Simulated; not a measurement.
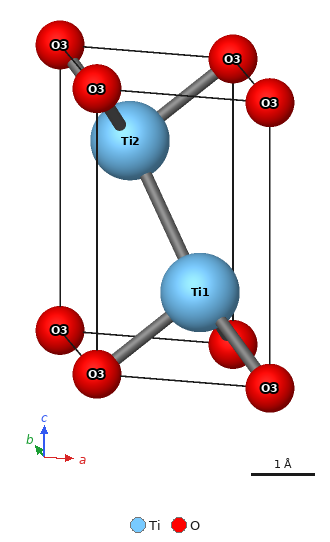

*The input geometry (ball-and-stick view of the cell of the calculation, seen slightly off an axis; atoms are numbered from 1 in the order of the input). An atom can appear more than once, as a periodic image.*

## Ti₂O: single-point calculation

- system: Ti₂O (3 atoms in the cell)
- method: DFT PBE, scalar-relativistic, plane waves, PAW, no spin polarisation

The structure derives from an entry of the Crystallography Open Database. It belongs to a series of runs on one base structure; here: states of the whole zone by energy, transport at constant relaxation time. Figures and captions count atoms from 1; the log counts them from 0 in places.

Input:
```yaml
crystal:
  lattice:
    - [2.9180053957, 0.0, 0.0]
    - [-1.4590026978, 2.5270668011, 0.0]
    - [0.0, 0.0, 4.7174973772]
  atoms:
    - { symbol: Ti, position: [0.6666666667, 0.3333333333, 0.2678015652] }
    - { symbol: Ti, position: [0.3333333333, 0.6666666667, 0.7321984348] }
    - { symbol: O, position: [0.0, 0.0, 0.0] }
basis:
  ecutwfc: 420
  ecutrho_ratio: 4
kpoints:
  mp_grid: { grid: [14, 14, 8] }
hamiltonian:
  xc: pbe
scf:
  occupations: { method: gaussian, width: 0.05 }
output:
  forces: true
  stress: true
  eigenvalues: true
  states_by_energy: { minimum_broadening: 0.05 }
```

Command:
```bash
dft run input.yaml --threads 4 --pin off --max-ram 9216MiB --backend cpu --events-out ev --progress --plain --runs-dir out
```

The program's output:
```
Engine: dft, x86_64-unknown-linux-gnu
Pseudopotentials: kind: paw
Pseudopotential: Ti, paw, valence charge 12, recommended cutoff 420 eV (normal), Ti.paw
Pseudopotential: O, paw, valence charge 6, recommended cutoff 420 eV (normal), O.paw
Functional definition: PBE
  parameter kappa = 0.804
  parameter beta = 0.06672455060314922
  exchange = pbe_x(kappa = kappa, mu = beta*pi^2/3)
  correlation = pbe_c(beta = beta)
Crystal: 3 atoms, lattice volume = 34.787 Å³
Basis set: ecut = 420 eV, 687 PW (Γ), exchange–correlation on 40×40×64 points (8 copies of the dense FFT grid, shifted against one another)
Bands: 19, of which v1, the nominal top of the filled ones, is band 15 counted from 1 (14 counted from 0)
Symmetry: 12 space group operations
Space group: P-3m1 (ITA 164), of the structure as read, at distance tolerance 3.3e-5 Å
k-points: 168 of 1568
Non-local potential: Ti, projectors of the file, l = 0: 3, l = 1: 2, l = 2: 3, l = 3: 1
Non-local potential: O, projectors of the file, l = 0: 2, l = 1: 2, l = 2: 1
PAW form: soft (Blöchl's): semilocal exchange-correlation on the pseudo side does not see the compensation charge
PAW one-centre angular grid: Ti, 590 points (default); XC on 64 Gauss nodes
PAW one-centre angular grid: O, 110 points (default); XC on 64 Gauss nodes
Initial density: superposition of atomic densities (neutral atoms: chi_scale 0, normalization atom), corrected by the library's trained network
Initial wavefunctions: pseudopotential atomic-orbital guess
Functional: x = pbe(κ = 0.804, μ = 0.2195149727645171), c = pbe(β = 0.06672455060314922)
SCF iter   1: F=—  HF=-5569.632271 eV  |F-HF|=—  |Δ(HF+E_count)|=         —  Δρ=8.02e-3  dr2=2.31e-2  ethr=1.77e-3  ⟨swp⟩=4.2  Hψ=11991  notcnv=0
preconditioner: auto → none  [metal: Δε(μ)=0.027 eV  Ē_g=8.289 eV  σ=0.050 eV  W_gap=0.30  n_scr=8 (ndim 8)  ℏωp=23.6 eV  f_vac=0.000  D(μ)=1.14/eV (n_scr^D=2)  sad-step TF]
SCF iter   2: F=—  HF=-5569.629561 eV  |F-HF|=—  |Δ(HF+E_count)|=   2.71e-3  Δρ=4.78e-3  dr2=1.13e-2  ethr=7.72e-5  ⟨swp⟩=1.0  Hψ=4541  notcnv=0
SCF iter   3: F=—  HF=-5569.627842 eV  |F-HF|=—  |Δ(HF+E_count)|=   1.72e-3  Δρ=2.29e-3  dr2=2.99e-3  ethr=3.77e-5  ⟨swp⟩=2.0  Hψ=5454  notcnv=0  defer=3
SCF iter   4: F=—  HF=-5569.627138 eV  |F-HF|=—  |Δ(HF+E_count)|=   7.04e-4  Δρ=3.70e-4  dr2=7.56e-5  ethr=9.98e-6  ⟨swp⟩=2.1  Hψ=4625  notcnv=0  defer=2
SCF iter   5: F=—  HF=-5569.627055 eV  |F-HF|=—  |Δ(HF+E_count)|=   8.30e-5  Δρ=1.06e-4  dr2=2.71e-6  ethr=2.52e-7  ⟨swp⟩=2.1  Hψ=4859  notcnv=0  defer=5
SCF iter   6: F=-5569.627055 eV  HF=-5569.627055 eV  |F-HF|=4.05e-8  |Δ(HF+E_count)|=   3.15e-7  Δρ=2.39e-5  dr2=8.71e-8  ethr=3.33e-10  ⟨swp⟩=3.2  Hψ=12963  notcnv=0
SCF 1 converged in 6 iterations: F = -5569.627055 eV  dr2 = 8.71e-8
  greatest PAW one-centre occupation: 0.999 electrons in one spin orbital (limit 2), on the Ti atom at site 1 (counted from 0), in its partial waves of l = 0
NSCF: frozen V_eff on 8 k-points
SCF converged after 6 iterations
Free energy (F): -5569.627055 eV
Harris-Foulkes:  -5569.627055 eV  (|F-HF|=4.05e-8)
Internal energy: -5569.625554 eV  (E = F + TS)
E sigma→0 (E₀):  -5569.626305 eV
Entropy (-TS):   -0.001501 eV (-0.500 meV/atom)
Fermi energy:    16.134696 eV
--- Per-component energies (eV) ---
  E_band       = -237.580694
  E_kinetic    = 727.304964
  E_local      = -1697.870416  (includes V_loc(G=0)·N_el)
  E_nonlocal   = 63.169967
  E_hartree    = 694.851991
  E_xc         = -271.757342
  E_vxc        = -342.291745  (∫ρ·V_xc dr)
  E_paw        = -2253.558645  (= ΣΔE_a)
  E_vpaw       = -377.597094  (= ΣTr[D̂ρ^β])
  E_aug_tail   = 0.002634  (compensation charges beyond the density's cutoff)
  E_ewald      = -2831.768707
  E_smearing   = -0.001501  (= −TS)
  E_closure    = 0.000000  (closes the sum)
  Σ components = -5569.627055   (vs F -5569.627055, Δ=0.00e0)
--- Forces (eV/Å), atoms counted from 1 ---
  atom   1  Ti     0.00000000     0.00000000    -0.00183674
  atom   2  Ti    -0.00000000    -0.00000000     0.00183674
  atom   3  O     -0.00000000     0.00000000     0.00000000
  max |Σ_I F_I| component: 2.31e-18 eV/Å
--- Stress (GPa, compression-positive) ---
       12.306183      -0.000000       0.000000
       -0.000000      12.306183      -0.000000
        0.000000      -0.000000      12.368309
  P = ⅓ Tr σ = 12.3269 GPa (123.269 kbar)
--- Band table (eV; the first three rows and the last of 168) ---
  k-point 0: bands = ["-40.9870", "-40.8342", "-17.7204", "-16.9603", "-16.9603", "-16.8627", "-16.8627", "-16.8622", "-5.1936", "8.2566", "9.9243", "9.9243", "12.4614", "15.9770", "16.3502", "16.7106", "16.7106", "17.2817", "17.2817"]
  k-point 1: bands = ["-40.9821", "-40.8392", "-17.6899", "-16.9579", "-16.9579", "-16.8969", "-16.8651", "-16.8651", "-5.1832", "8.1894", "9.9135", "9.9135", "12.6431", "15.6998", "16.6361", "16.6576", "16.6576", "17.1868", "17.1868"]
  k-point 2: bands = ["-40.9685", "-40.8531", "-17.6022", "-16.9944", "-16.9515", "-16.9515", "-16.8715", "-16.8715", "-5.1580", "8.0400", "9.8872", "9.8872", "13.1233", "15.3130", "16.4785", "16.4785", "17.0175", "17.4325", "17.4325"]
  k-point 167: bands = ["-40.8183", "-40.8135", "-17.4741", "-17.4651", "-17.3246", "-17.3136", "-16.9715", "-16.9647", "-4.6830", "8.1566", "8.4841", "9.0627", "14.7278", "15.3256", "15.3678", "17.0141", "17.5909", "17.7697", "18.9202"]
```

Results in brief:

| quantity | value |
| --- | --- |
| outcome | converged |
| space group (tolerance 0.01 Å) | P-3m1 (164) |
| electrons treated | 30 |
| free energy | −5569.6271 eV |
| Fermi energy | 16.135 eV |
| gap on the k-point mesh | none (metallic) |
| pressure | 12.33 GPa |
| largest force (length of the vector) | 0.002 eV/Å |
| hardware | 4 threads of Intel Xeon (Granite Rapids), 32 GiB of memory available, shared host |
| wall time | 67 s (CPU time 3.9 min) |
| peak memory | 1.3 GiB |

Remarks:

The cell is under a pressure of 12.3 GPa at this level, so it is not at its equilibrium volume.
